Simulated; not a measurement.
## H_O in SnO2 (P4_2/mnm), charge +2

Wanted: the geometry of H_O at charge +2 in SnO2 (P4_2/mnm), and the states that it brings. We take a cell of 72 host atoms with 1 O taken out and 1 H put in.

Method: plane-wave PAW DFT, PBEsol; relaxation and single points of a defect supercell at fixed charge in a uniform background.

### 1. Set-up

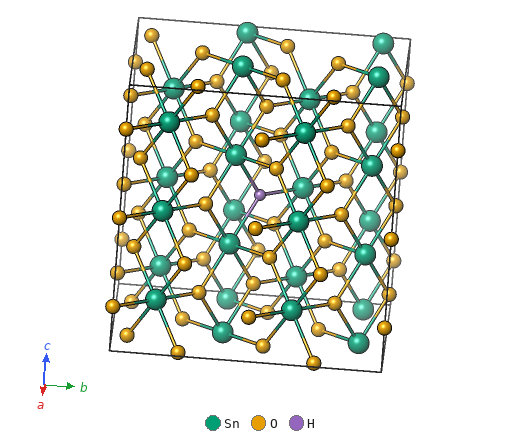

Start, viewed slightly off an axis; tin teal, oxygen orange, hydrogen purple. Bonds to atoms that aren't drawn are left out. Some periodic images of atoms are drawn too.

The cell holds 72 atoms: 24 Sn, 47 O and 1 H. Its edges and angles: a = 9.537 Å, b = 9.538 Å, c = 9.634 Å, α = 90.0°, β = 90.0°, γ = 90.0°. It derives from SnO2 (space group P4_2/mnm). Nearest the centre at fractional (0.403, 0.597, 0.500): H28 at 0.00 Å, Sn25 at 2.07 Å, Sn68 at 2.07 Å, Sn62 at 2.07 Å, O47 at 2.61 Å, O69 at 2.92 Å, O63 at 2.92 Å, O33 at 2.92 Å. The cell carries charge +2.

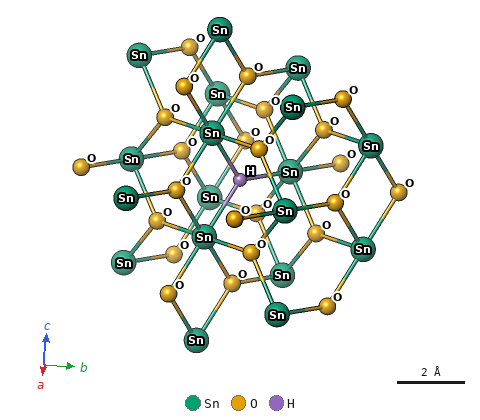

The atoms within 5 Å of the centre.

Structure file:

```xyz
72
Lattice="9.5366 0.0000 0.0000 0.0000 9.5379 0.0000 0.0000 0.0000 9.6341" Properties=species:S:1:pos:R:3 pbc="T T T"
Sn    2.3841    2.3845    1.6057
Sn    0.0000    0.0000    0.0000
O     1.4603    1.4609    0.0000
O     3.8444    0.9235    1.6057
O     0.9239    3.8454    1.6057
O     3.3080    3.3080    0.0000
Sn    2.3841    2.3845    4.8171
Sn    0.0000    0.0000    3.2114
O     1.4603    1.4609    3.2114
O     3.8444    0.9235    4.8171
O     0.9239    3.8454    4.8171
O     3.3080    3.3080    3.2114
Sn    2.3841    2.3845    8.0284
Sn    0.0000    0.0000    6.4228
O     1.4603    1.4609    6.4228
O     3.8444    0.9235    8.0284
O     0.9239    3.8454    8.0284
O     3.3080    3.3080    6.4228
Sn    2.3841    7.1534    1.6057
Sn    0.0000    4.7689    0.0000
O     1.4603    6.2299    0.0000
O     3.8444    5.6925    1.6057
O     0.9239    8.6143    1.6057
O     3.3080    8.0770    0.0000
Sn    2.3841    7.1534    4.8171
Sn    0.0000    4.7689    3.2114
O     1.4603    6.2299    3.2114
H     3.8444    5.6925    4.8171
O     0.9239    8.6143    4.8171
O     3.3080    8.0770    3.2114
Sn    2.3841    7.1534    8.0284
Sn    0.0000    4.7689    6.4228
O     1.4603    6.2299    6.4228
O     3.8444    5.6925    8.0284
O     0.9239    8.6143    8.0284
O     3.3080    8.0770    6.4228
Sn    7.1524    2.3845    1.6057
Sn    4.7683    0.0000    0.0000
O     6.2286    1.4609    0.0000
O     8.6127    0.9235    1.6057
O     5.6921    3.8454    1.6057
O     8.0763    3.3080    0.0000
Sn    7.1524    2.3845    4.8171
Sn    4.7683    0.0000    3.2114
O     6.2286    1.4609    3.2114
O     8.6127    0.9235    4.8171
O     5.6921    3.8454    4.8171
O     8.0763    3.3080    3.2114
Sn    7.1524    2.3845    8.0284
Sn    4.7683    0.0000    6.4228
O     6.2286    1.4609    6.4228
O     8.6127    0.9235    8.0284
O     5.6921    3.8454    8.0284
O     8.0763    3.3080    6.4228
Sn    7.1524    7.1534    1.6057
Sn    4.7683    4.7689    0.0000
O     6.2286    6.2299    0.0000
O     8.6127    5.6925    1.6057
O     5.6921    8.6143    1.6057
O     8.0763    8.0770    0.0000
Sn    7.1524    7.1534    4.8171
Sn    4.7683    4.7689    3.2114
O     6.2286    6.2299    3.2114
O     8.6127    5.6925    4.8171
O     5.6921    8.6143    4.8171
O     8.0763    8.0770    3.2114
Sn    7.1524    7.1534    8.0284
Sn    4.7683    4.7689    6.4228
O     6.2286    6.2299    6.4228
O     8.6127    5.6925    8.0284
O     5.6921    8.6143    8.0284
O     8.0763    8.0770    6.4228
```

The host's dielectric constants go in as inputs: (4.60, 4.60, 4.91) for the electrons alone, (13.48, 13.48, 10.41) with the ions, from a response run on this crystal (DFPT, PBEsol) at that run's own cell.

The cell's shortest repeat is 9.5 Å.

The total moment is held at 1 μB.

### 2. Relaxation, PBEsol

Random displacements of about 0.05 Å break the site symmetry at the start, so that the relaxation can reach a distorted minimum if there is one. Forces are taken at one point at (¼, ¼, ¼). The cell holds 2 electrons fewer than the neutral one, with a uniform background that keeps it neutral on the whole. The electron count is odd, so at least one spin is unpaired; this run locks the moment at 1 μB.

File qp2_M1.relax/input.yaml:

```yaml
crystal:
  lattice:
    - [4.76829321, 0.0, 0.0]
    - [0.0, 4.76893569, 0.0]
    - [0.0, 0.0, 3.21137958]
  atoms:
    - { symbol: Sn, position: [0.5, 0.5, 0.5] }
    - { symbol: Sn, position: [0.0, 0.0, 0.0] }
    - { symbol: O, position: [0.3062512, 0.30634092, 0.0] }
    - { symbol: O, position: [0.8062512, 0.19365908, 0.5] }
    - { symbol: O, position: [0.1937488, 0.80634092, 0.5] }
    - { symbol: O, position: [0.6937488, 0.69365908, 0.0] }
  supercell: [2, 2, 3]
  defects: [{ substitution: { at: 27, symbol: H } }]
total_charge: 2
basis:
  ecutwfc: 420
  xc_grid: 2
hamiltonian:
  xc: pbesol
  pseudopotentials: { kind: paw, paw: { folder: soft_1 }, xc_functional: pbe }
kpoints:
  mp_grid: { grid: [1, 1, 1], shift: [0.25, 0.25, 0.25] }
magnetization:
  spin_polarized: true
  initial_magnetization: 1
  spin_locking: { lock_magnetization: hard }
scf:
  occupations: { method: fixed }
  max_iter: 60
output:
  forces: true
  charged_corrections: { epsilon: [4.6, 4.6, 4.91], static_epsilon: [13.48, 13.48, 10.41] }
relax:
  f_tol: 0.02
  max_steps: 80
  random_displacement: { amplitude: 0.05, seed: 1100 }
checkpoint:
  write: "../qp2_M1.relax.run"
  compress: false
  write_wavefunctions: true
  write_every: 100000
```

Run with:

```
dft run input.yaml --threads 4 --pin off --max-ram 15073MiB --backend cpu --events-out ev --progress --plain --runs-dir out
```

Numbers of over 12 decimals in the logs are rounded to 6 here.

Output:

```text
[... repeated set-up lines and file paths are left out, and long positions are rounded to six places ...]
Engine: dft, aarch64-unknown-linux-gnu
Pseudopotentials: kind: paw
Pseudopotential: Sn, paw, valence charge 14, recommended cutoff 420 eV (normal), soft_1/Sn.paw
Pseudopotential: O, paw, valence charge 6, recommended cutoff 420 eV (normal), soft_1/O.paw
Pseudopotential: H, paw, valence charge 1, recommended cutoff 420 eV (normal), soft_1/H.paw
Functional definition: PBEsol
  exchange = pbesol_x
  correlation = pbesol_c
Crystal: 72 atoms, lattice volume = 876.309 Å³
Basis set: ecut = 420 eV, 17113 PW (Γ), exchange–correlation on 128×128×144 points (8 copies of the dense FFT grid, shifted against one another)
Bands: 381, of which v1, the nominal top of the filled ones, is band 309 counted from 1 (308 counted from 0)
Symmetry: 1 space group operations
k-points: 1
Non-local potential: Sn, projectors of the file, l = 0: 2, l = 1: 2, l = 2: 2, l = 3: 1
Non-local potential: O, projectors of the file, l = 0: 2, l = 1: 2, l = 2: 1
Non-local potential: H, projectors of the file, l = 0: 2, l = 1: 1
PAW form: soft (Blöchl's): semilocal exchange-correlation on the pseudo side does not see the compensation charge
PAW frozen core: Sn, regenerated for the run's functional, and the local potential with it (the file was generated under x = pbe(κ = 0.804, μ = 0.219515), c = pbe(β = 0.066725))
PAW frozen core: O, regenerated for the run's functional, and the local potential with it (the file was generated under x = pbe(κ = 0.804, μ = 0.219515), c = pbe(β = 0.066725))
PAW one-centre angular grid: Sn, 590 points (default); XC on 64 Gauss nodes
PAW one-centre angular grid: O, 110 points (default); XC on 64 Gauss nodes
PAW one-centre angular grid: H, 110 points (default); XC on 64 Gauss nodes
Initial density: superposition of atomic densities (chi_scale 0.1, normalization cell, long waves kept (reshape's long-wave potential 0.29 eV rms))
Starting moments: Σ|m| = 1 μB on 72 of 72 sites
Initial wavefunctions: pseudopotential atomic-orbital guess
Functional: x = pbesol(κ = 0.804, μ = 0.123457), c = pbesol(β = 0.046)
SCF iter   1: F=—  HF=-169199.284314 eV  |F-HF|=—  |Δ(HF+E_count)|=         —  Δρ=3.63e-2 (↑3.63e-2 ↓3.57e-2)  dr2=3.40e1  dr2_m=3.57e-2  M=1.000 μB ∫|m|=1.041 μB  β_m=0.30  ethr=3.10e-3  ⟨swp⟩=4.0  Hψ=2444  notcnv=0  defer=138
preconditioner: auto → Resta (q_TF=auto, 2.573 Å⁻¹)  ε∞=3.5  [insulator: Δε(μ)=0.219 eV  Ē_g=19.759 eV  n_scr=250 (ndim 8)  ℏωp=31.2 eV  f_vac=0.000  ε∞_Penn≈3.5]
spin=Collinear: Resta preconditioning applied to the charge; magnetization (m = ρ↑ − ρ↓) channel mixes plain (no charge-response kernel on spin).
SCF iter   2: F=—  HF=-169193.603678 eV  |F-HF|=—  |Δ(HF+E_count)|=    5.68e0  Δρ=2.40e-2 (↑2.40e-2 ↓2.37e-2)  dr2=1.38e1  dr2_m=1.36e-2  M=1.000 μB ∫|m|=1.055 μB  β_m=0.54  ethr=3.10e-3  ⟨swp⟩=2.0  Hψ=830  notcnv=0  defer=139
SCF iter   3: F=—  HF=-169190.464872 eV  |F-HF|=—  |Δ(HF+E_count)|=    3.14e0  Δρ=7.43e-3 (↑6.08e-3 ↓7.43e-3)  dr2=1.29e0  dr2_m=2.03e-2  M=1.000 μB ∫|m|=1.116 μB  β_m=0.60  ethr=2.23e-3  ⟨swp⟩=2.0  Hψ=1208  notcnv=0  defer=138
SCF iter   4: F=—  HF=-169190.460072 eV  |F-HF|=—  |Δ(HF+E_count)|=   4.80e-3  Δρ=5.58e-3 (↑3.38e-3 ↓5.58e-3)  dr2=7.57e-1  dr2_m=1.86e-2  M=1.000 μB ∫|m|=1.131 μB  β_m=0.52  ethr=2.09e-4  ⟨swp⟩=2.0  Hψ=1014  notcnv=0  defer=141
SCF iter   5: F=—  HF=-169190.371418 eV  |F-HF|=—  |Δ(HF+E_count)|=   8.87e-2  Δρ=1.75e-3 (↑1.06e-3 ↓1.75e-3)  dr2=6.53e-2  dr2_m=2.90e-3  M=1.000 μB ∫|m|=1.131 μB  β_m=0.60  ethr=1.23e-4  ⟨swp⟩=2.0  Hψ=975  notcnv=0  defer=141
SCF iter   6: F=—  HF=-169190.383577 eV  |F-HF|=—  |Δ(HF+E_count)|=   1.22e-2  Δρ=1.62e-3 (↑9.06e-4 ↓1.62e-3)  dr2=5.95e-2  dr2_m=2.10e-3  M=1.000 μB ∫|m|=1.133 μB  β_m=0.51  ethr=1.06e-5  ⟨swp⟩=2.0  Hψ=1053  notcnv=0  defer=141
SCF iter   7: F=—  HF=-169190.381790 eV  |F-HF|=—  |Δ(HF+E_count)|=   1.79e-3  Δρ=3.55e-4 (↑3.41e-4 ↓3.55e-4)  dr2=3.45e-3  dr2_m=5.93e-5  M=1.000 μB ∫|m|=1.134 μB  β_m=0.61  ethr=9.64e-6  ⟨swp⟩=2.0  Hψ=869  notcnv=0  defer=141
SCF iter   8: F=—  HF=-169190.384926 eV  |F-HF|=—  |Δ(HF+E_count)|=   3.14e-3  Δρ=3.41e-4 (↑1.98e-4 ↓3.41e-4)  dr2=2.69e-3  dr2_m=7.77e-5  M=1.000 μB ∫|m|=1.134 μB  β_m=0.53  ethr=5.59e-7  ⟨swp⟩=2.0  Hψ=1044  notcnv=0  defer=138
SCF iter   9: F=—  HF=-169190.384905 eV  |F-HF|=—  |Δ(HF+E_count)|=   2.09e-5  Δρ=7.46e-5 (↑6.05e-5 ↓7.46e-5)  dr2=1.55e-4  dr2_m=1.76e-6  M=1.000 μB ∫|m|=1.135 μB  β_m=0.60  ethr=4.37e-7  ⟨swp⟩=2.0  Hψ=917  notcnv=0  defer=138
SCF iter  10: F=—  HF=-169190.384978 eV  |F-HF|=—  |Δ(HF+E_count)|=   7.37e-5  Δρ=5.78e-5 (↑3.53e-5 ↓5.78e-5)  dr2=7.58e-5  dr2_m=2.11e-6  M=1.000 μB ∫|m|=1.135 μB  β_m=0.52  ethr=2.51e-8  ⟨swp⟩=2.0  Hψ=981  notcnv=0  defer=138
SCF iter  11: F=—  HF=-169190.384978 eV  |F-HF|=—  |Δ(HF+E_count)|=   1.46e-7  Δρ=1.88e-5 (↑1.32e-5 ↓1.88e-5)  dr2=6.89e-6  dr2_m=3.06e-7  M=1.000 μB ∫|m|=1.135 μB  β_m=0.65  ethr=1.62e-9  ⟨swp⟩=2.0  Hψ=2260  notcnv=0
SCF iter  12: F=-169190.384981 eV  HF=-169190.384982 eV  |F-HF|=1.64e-6  |Δ(HF+E_count)|=   4.16e-6  Δρ=1.08e-5 (↑7.82e-6 ↓1.08e-5)  dr2=3.12e-6  dr2_m=5.36e-8  M=1.000 μB ∫|m|=1.135 μB  ethr=1.12e-9  ⟨swp⟩=3.0  Hψ=1650  notcnv=0
SCF 1 converged in 12 iterations: F = -169190.384981 eV  dr2 = 3.12e-6
  greatest PAW one-centre occupation: 0.997 electrons in one spin orbital (limit 2), on the Sn atom at site 25 (counted from 0), in its partial waves of l = 2
relax step   1: F+E_penalty+E_count = -169190.38498075 eV  Δ(F+E_penalty+E_count) = +0.000e0 eV  max|allowed force component| = 1.857e0 eV/Å  Δτ_max = 0.0000 Å  (12 SCF iters, dr2 threshold 1.00e-5 eV, accepted)
[... the SCF cycles and remarks between the steps are left out from here to the last step ...]
relax step   2: F+E_penalty+E_count = -169191.82161065 eV  Δ(F+E_penalty+E_count) = -1.437e0 eV  max|allowed force component| = 9.270e-1 eV/Å  Δτ_max = 0.1428 Å  (8 SCF iters, dr2 threshold 1.00e-4 eV, accepted)
relax step   3: F+E_penalty+E_count = -169192.11180272 eV  Δ(F+E_penalty+E_count) = -2.902e-1 eV  max|allowed force component| = 1.254e-1 eV/Å  Δτ_max = 0.0855 Å  (7 SCF iters, dr2 threshold 5.37e-5 eV, accepted)
relax step   4: F+E_penalty+E_count = -169192.11923497 eV  Δ(F+E_penalty+E_count) = -7.432e-3 eV  max|allowed force component| = 6.395e-2 eV/Å  Δτ_max = 0.0370 Å  (8 SCF iters, dr2 threshold 9.83e-7 eV, accepted)
SCF iter   1: F=—  HF=-169192.119658 eV  |F-HF|=—  |Δ(HF+E_count)|=         —  Δρ=2.90e-4 (↑2.56e-4 ↓2.90e-4)  dr2=1.82e-3  dr2_m=3.60e-5  M=1.000 μB ∫|m|=1.135 μB  β_m=0.30  ethr=1.68e-6  ⟨swp⟩=5.0  Hψ=1694  notcnv=0  defer=141
SCF iter   2: F=—  HF=-169192.119323 eV  |F-HF|=—  |Δ(HF+E_count)|=   3.35e-4  Δρ=1.76e-4 (↑1.69e-4 ↓1.76e-4)  dr2=6.80e-4  dr2_m=1.20e-5  M=1.000 μB ∫|m|=1.135 μB  β_m=0.51  ethr=2.95e-7  ⟨swp⟩=2.0  Hψ=902  notcnv=0  defer=141
SCF iter   3: F=—  HF=-169192.119147 eV  |F-HF|=—  |Δ(HF+E_count)|=   1.76e-4  Δρ=7.09e-5 (↑4.61e-5 ↓7.09e-5)  dr2=8.95e-5  dr2_m=4.65e-6  M=1.000 μB ∫|m|=1.135 μB  β_m=0.50  ethr=1.10e-7  ⟨swp⟩=2.0  Hψ=1230  notcnv=0  defer=135
SCF iter   4: F=—  HF=-169192.120483 eV  |F-HF|=—  |Δ(HF+E_count)|=   1.34e-3  Δρ=2.21e-5 (↑2.21e-5 ↓2.04e-5)  dr2=1.36e-5  dr2_m=3.66e-7  M=1.000 μB ∫|m|=1.135 μB  β_m=0.71  ethr=1.45e-8  ⟨swp⟩=2.0  Hψ=1243  notcnv=0  defer=134
SCF iter   5: F=—  HF=-169192.120485 eV  |F-HF|=—  |Δ(HF+E_count)|=   1.97e-6  Δρ=1.92e-5 (↑1.39e-5 ↓1.92e-5)  dr2=9.01e-6  dr2_m=1.84e-7  M=1.000 μB ∫|m|=1.135 μB  β_m=0.58  ethr=2.21e-9  ⟨swp⟩=2.0  Hψ=1243  notcnv=0  defer=134
SCF iter   6: F=—  HF=-169192.120483 eV  |F-HF|=—  |Δ(HF+E_count)|=   1.57e-6  Δρ=3.02e-6 (↑2.06e-6 ↓3.02e-6)  dr2=1.79e-7  dr2_m=1.45e-8  M=1.000 μB ∫|m|=1.135 μB  β_m=0.70  ethr=1.46e-9  ⟨swp⟩=2.0  Hψ=943  notcnv=0  defer=134
iter 7 did not close the SCF: its close was put off for a magnetic moment that had not settled (scf_convergence_deferred on its scf_iter line)
SCF iter   7: F=-169192.120483 eV  HF=-169192.120483 eV  |F-HF|=3.82e-8  |Δ(HF+E_count)|=   7.90e-8  Δρ=1.73e-6 (↑1.49e-6 ↓1.73e-6)  dr2=7.85e-8  dr2_m=1.73e-9  M=1.000 μB ∫|m|=1.135 μB  β_m=0.67  ethr=1.62e-11  ⟨swp⟩=4.0  Hψ=2273  notcnv=0
SCF iter   8: F=-169192.120483 eV  HF=-169192.120483 eV  |F-HF|=1.14e-8  |Δ(HF+E_count)|=   6.26e-9  Δρ=8.92e-7 (↑6.74e-7 ↓8.92e-7)  dr2=2.05e-8  dr2_m=4.66e-10  M=1.000 μB ∫|m|=1.135 μB  ethr=1.27e-11  ⟨swp⟩=1.0  Hψ=1935  notcnv=0
SCF 5 converged in 8 iterations: F = -169192.120483 eV  dr2 = 2.05e-8
relax step   5: F+E_penalty+E_count = -169192.12048307 eV  Δ(F+E_penalty+E_count) = -1.248e-3 eV  max|allowed force component| = 1.860e-2 eV/Å  Δτ_max = 0.0115 Å  (8 SCF iters, accepted)
NSCF: frozen V_eff on 1 k-points
the band table was solved once a step of the walk had ended and its energy, with any forces and stress, was formed, with the checks that follow a solve (3331 applications of the Hamiltonian). They found nothing against the state; [...]
SCF converged after 8 iterations
Stability checked in part: among states of this total moment the steps that led to this state did not find it unstable. No probe was made; neither looks for a lower state of another moment (fixed_total_moment; see scf.lower_state_search)
Magnetization: 1.0000 μB (309.0000 up, 308.0000 down)
Absolute magnetization: 1.1352 μB (∫|ρ↑−ρ↓|, with the PAW one-centre terms)
Spin contamination: 0.0003 ħ² per cell (⟨S²⟩ above its minimum at these occupations)
Per-site moments (μB) at R_I (Å): [(-0.000657032, 0.851283), (-0.000604369, 0.851994), (0.025151, 0.852033), [... 69 left out ...]
Free energy (F): -169192.120483 eV
Harris-Foulkes:  -169192.120483 eV  (|F-HF|=1.14e-8)
Internal energy: -169192.120483 eV  (E = F + TS)
E sigma→0 (E₀):  -169192.120483 eV
Fermi energy:    8.786510 (↑ 8.786510, ↓ 8.554079) eV
--- Per-component energies (eV) ---
  E_band       = -1674.904526
  E_kinetic    = 11990.494174
  E_local      = -38502.282948  (includes V_loc(G=0)·N_el)
  E_nonlocal   = 6013.091510
  E_hartree    = 17462.747889
  E_xc         = -6277.830904
  E_vxc        = -6154.645193  (∫ρ·V_xc dr)
  E_paw        = -110589.472006  (= ΣΔE_a)
  E_vpaw       = -9947.104275  (= ΣTr[D̂ρ^β])
  E_aug_tail   = 0.045000  (compensation charges beyond the density's cutoff)
  E_ewald      = -49297.407881
  E_core_change = 8.494681  (= ΣΔE_core)
  E_smearing   = -0.000000  (= −TS)
  E_closure    = 0.000000  (closes the sum)
  E_deformation_potential = 34.884241  (in the stress; not in F)
  Σ components = -169192.120483   (vs F -169192.120483, Δ=0.00e0)
--- Forces (eV/Å), atoms counted from 1 ---
  atom   1  Sn    -0.00264641    -0.00071905    -0.00455703
  atom   2  Sn    -0.00419770     0.00484382     0.00005509
  [... 15 atoms left out ...]
  atom  18  O      0.00130058     0.00566136    -0.00413547
  [... 6 atoms left out ...]
  atom  25  Sn     0.00898138    -0.00446894     0.00058375
  [... 1 atom left out ...]
  atom  27  O      0.00195029     0.00462490     0.00134114
  atom  28  H     -0.00142618     0.00115196     0.00214176
  [... 4 atoms left out ...]
  atom  33  O      0.00004091     0.00155217     0.00034075
  [... 13 atoms left out ...]
  atom  47  O     -0.00672696     0.00868200    -0.00375634
  [... 14 atoms left out ...]
  atom  62  Sn     0.00657619    -0.01108956    -0.00709810
  atom  63  O     -0.00726623    -0.00320199     0.00889171
  [... 4 atoms left out ...]
  atom  68  Sn     0.00767807    -0.00887189     0.00565994
  atom  69  O     -0.00559035    -0.00192449    -0.00784764
  [... 3 atoms left out ...]
  max |Σ_I F_I| component: 2.74e-5 eV/Å
--- Charged-cell corrections in eV (Makov–Payne, q = +2.000 e, ε = [13.480, 13.480, 10.410]) ---
  F (periodic)     = -169192.120483  (uncorrected; the corrections below are reported, never added to it)
  E_corr1          = +0.685827  (monopole, q²α_M/2ε̄L, of the cell on which ε is isotropic)
  F Makov-Payne    = -169191.434656  (F + E_corr1; no measured alignment; for a localised charge, not one spread in a band: unchecked)
  no potential alignment in this run, which stands beside a crystal: run the host's input off dft write-host-input, and read the two finished runs by dft place-levels (neither reads a slab, a wire or a sheet, whose cell leaves a vacuum)
--- Band table (eV) ---
  k-point 0 ↑: bands = ["-11.9577", "-11.8849", "-11.8485", "-11.8165", [... 373 left out ...] "19.6717", "19.7687", "19.8208", "19.8809"]
  k-point 0 ↓: bands = ["-11.9536", "-11.8804", "-11.8457", "-11.8128", [... 373 left out ...] "19.6809", "19.7797", "19.8285", "19.8898"]
--- Relaxed structure (5 steps of the walk, 5 accepted, 0 SCFs on fresh bases) ---
  F+E_penalty+E_count = -169192.12048307 eV   max|allowed force component| = 1.860e-2 eV/Å
  atoms:
    - { symbol: Sn, position: [0.249129, 0.250649, 0.166283] }
    - { symbol: Sn, position: [0.001587, -0.002102, -0.000319] }
    [... 15 atoms left out ...]
    - { symbol: O, position: [0.345014, 0.350838, 0.664440] }
    [... 6 atoms left out ...]
    - { symbol: Sn, position: [0.242302, 0.757189, 0.499647] }
    [... 1 atom left out ...]
    - { symbol: O, position: [0.157210, 0.649661, 0.335599] }
    - { symbol: H, position: [0.404457, 0.595068, 0.499406] }
    [... 4 atoms left out ...]
    - { symbol: O, position: [0.157784, 0.649304, 0.663604] }
    [... 13 atoms left out ...]
    - { symbol: O, position: [0.593696, 0.405788, 0.499728] }
    [... 14 atoms left out ...]
    - { symbol: Sn, position: [0.503263, 0.496285, 0.328993] }
    - { symbol: O, position: [0.648688, 0.654482, 0.334867] }
    [... 4 atoms left out ...]
    - { symbol: Sn, position: [0.503333, 0.496084, 0.670508] }
    - { symbol: O, position: [0.649055, 0.654162, 0.664529] }
    [... 3 atoms left out ...]
```

Run time: 3.7 min. Hardware: 4 threads of Arm Neoverse V1, shared host; peak memory 3.6 GiB; 14 min of CPU time.

(Part 1 of 2 ends here.)

[Logs are printed without paths, hosts, clocks, repeated set-up lines and the standing remarks that a program may print on its own settings, such as how far it seeks lower states.]

[Hosts, paths, dates, database ids (printed as entryN), source tags and the programs' standing remarks are cut or masked in the printed files.]

[A defect's name tells the site on which it was built; relaxed atoms can leave that site.]

[For some hosts the program warned that the k-mesh of the response run may be too coarse for force constants and the static dielectric constant; such warnings are not shown here.]
